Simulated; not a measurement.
# Zr: Eliashberg function

Zirconium (Zr, space group P6₃/mmc, No. 194), a = 3.232 Å and c = 5.179 Å. Computed with PBE: phonons by linear response on 3 × 3 × 2 wavevectors.

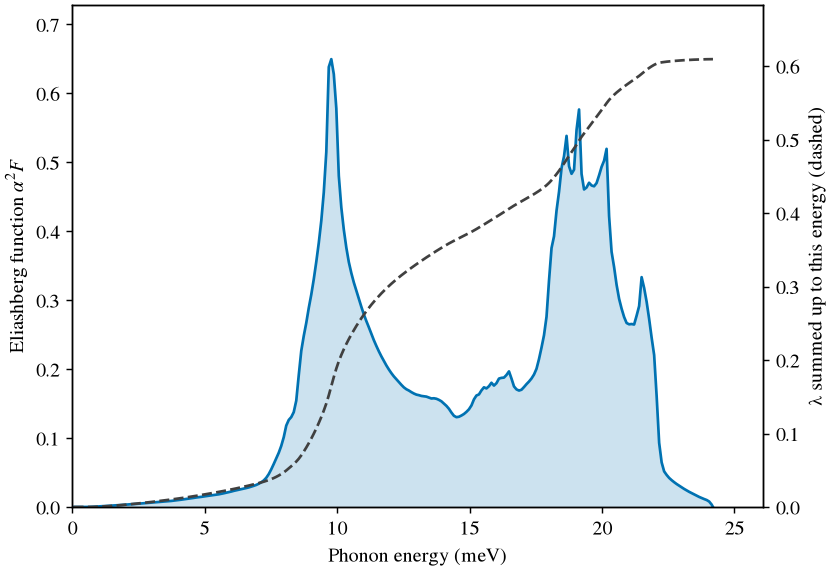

α²F counts the phonons at each energy, weighted by how strongly they scatter electrons at the Fermi level; λ is twice the integral of α²F(ω)/ω. The dashed line ends at λ = 0.61. Half of it comes from phonons under 12.1 meV. The logarithmic mean of the phonon energies, weighted by the coupling, is 12.4 meV.

The run (DFPT phonons and electron-phonon coupling, PBE, Zr, 2 atoms, k-mesh 12×12×6, cutoff 789.1 eV, q-mesh 3×3×2) took 2.3 min on 16 threads of Arm Neoverse V2, shared host.
